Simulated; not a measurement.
Cell and atoms:

```
Zn Se
1.0
     5.70031    0.00000    0.00000
     0.00000    5.70031    0.00000
     0.00000    0.00000    5.70031
Zn Se
4 4
Direct
  0.00000 0.00000 0.00000
  0.00000 0.50000 0.50000
  0.50000 0.00000 0.50000
  0.50000 0.50000 0.00000
  0.25000 0.25000 0.25000
  0.25000 0.75000 0.75000
  0.75000 0.25000 0.75000
  0.75000 0.75000 0.25000
```

Summarise the structure in words.

Answer. The material is ZnSe. It belongs to space group F-43m (No. 216) and has a face-centred cubic lattice. Among the common structure types it is zinc blende (sphalerite type). Cell content 4 Zn, 4 Se; Z = 4. The polyhedra are ZnSe4 tetrahedra; they share corners. Each Zn atom is coordinated by four Se in a tetrahedral arrangement at 2.47 Å. Around each Se lie four Zn in a tetrahedral arrangement at 2.47 Å. The bonds build a three-dimensional framework.

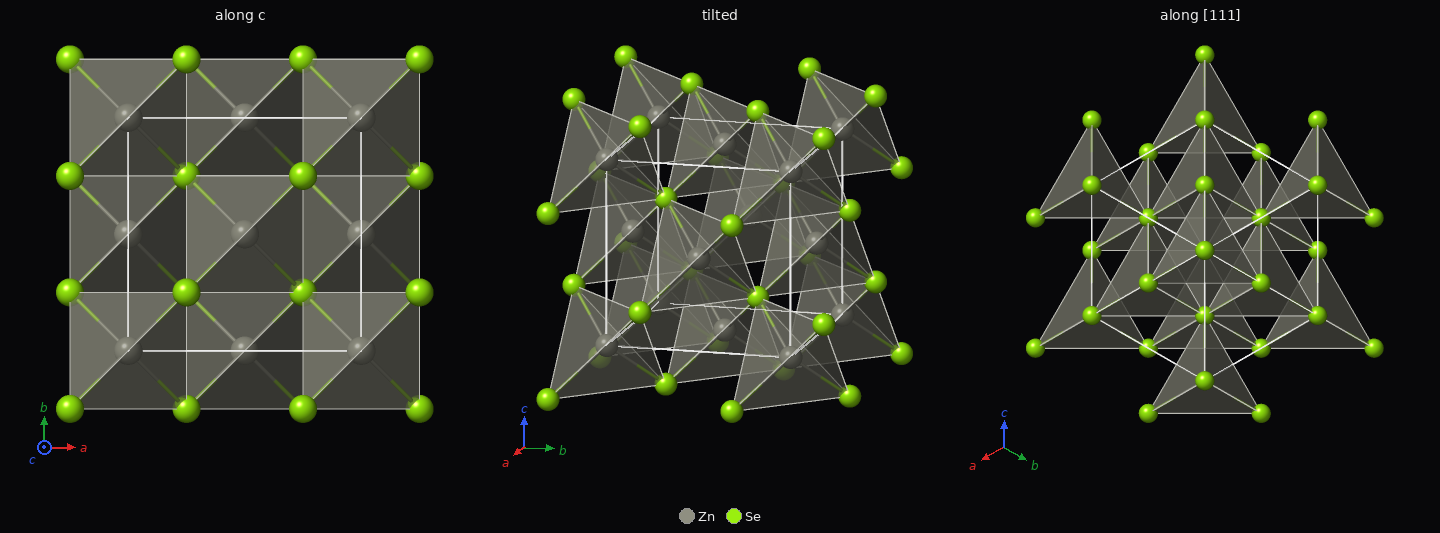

Drawn in the polyhedral manner and seen along the c axis, slightly off an axis and along [111]. The frame is the conventional unit cell; atoms at its boundary are shown with their periodic copies. A few atoms beyond the faces are included. Colours: zinc grey, selenium green.

The initial geometry was a structure as deposited in the Crystallography Open Database. It was relaxed with the program, DFT PBE, scalar-relativistic, plane waves, PAW under a constraint or pressure on the cell, so some stress remains.

Timing: the PBE cell relaxation behind this (2 atoms in its input) took 8.8 s of wall time on one thread of AMD EPYC 7R43 (Zen 3), with a peak memory of 0.4 GiB. Command: `dft run input.yaml --threads 1 --pin off --max-ram 3072MiB --backend cpu --events-out ev --progress --plain --runs-dir out`. The host was shared with other jobs. The program was a development build.
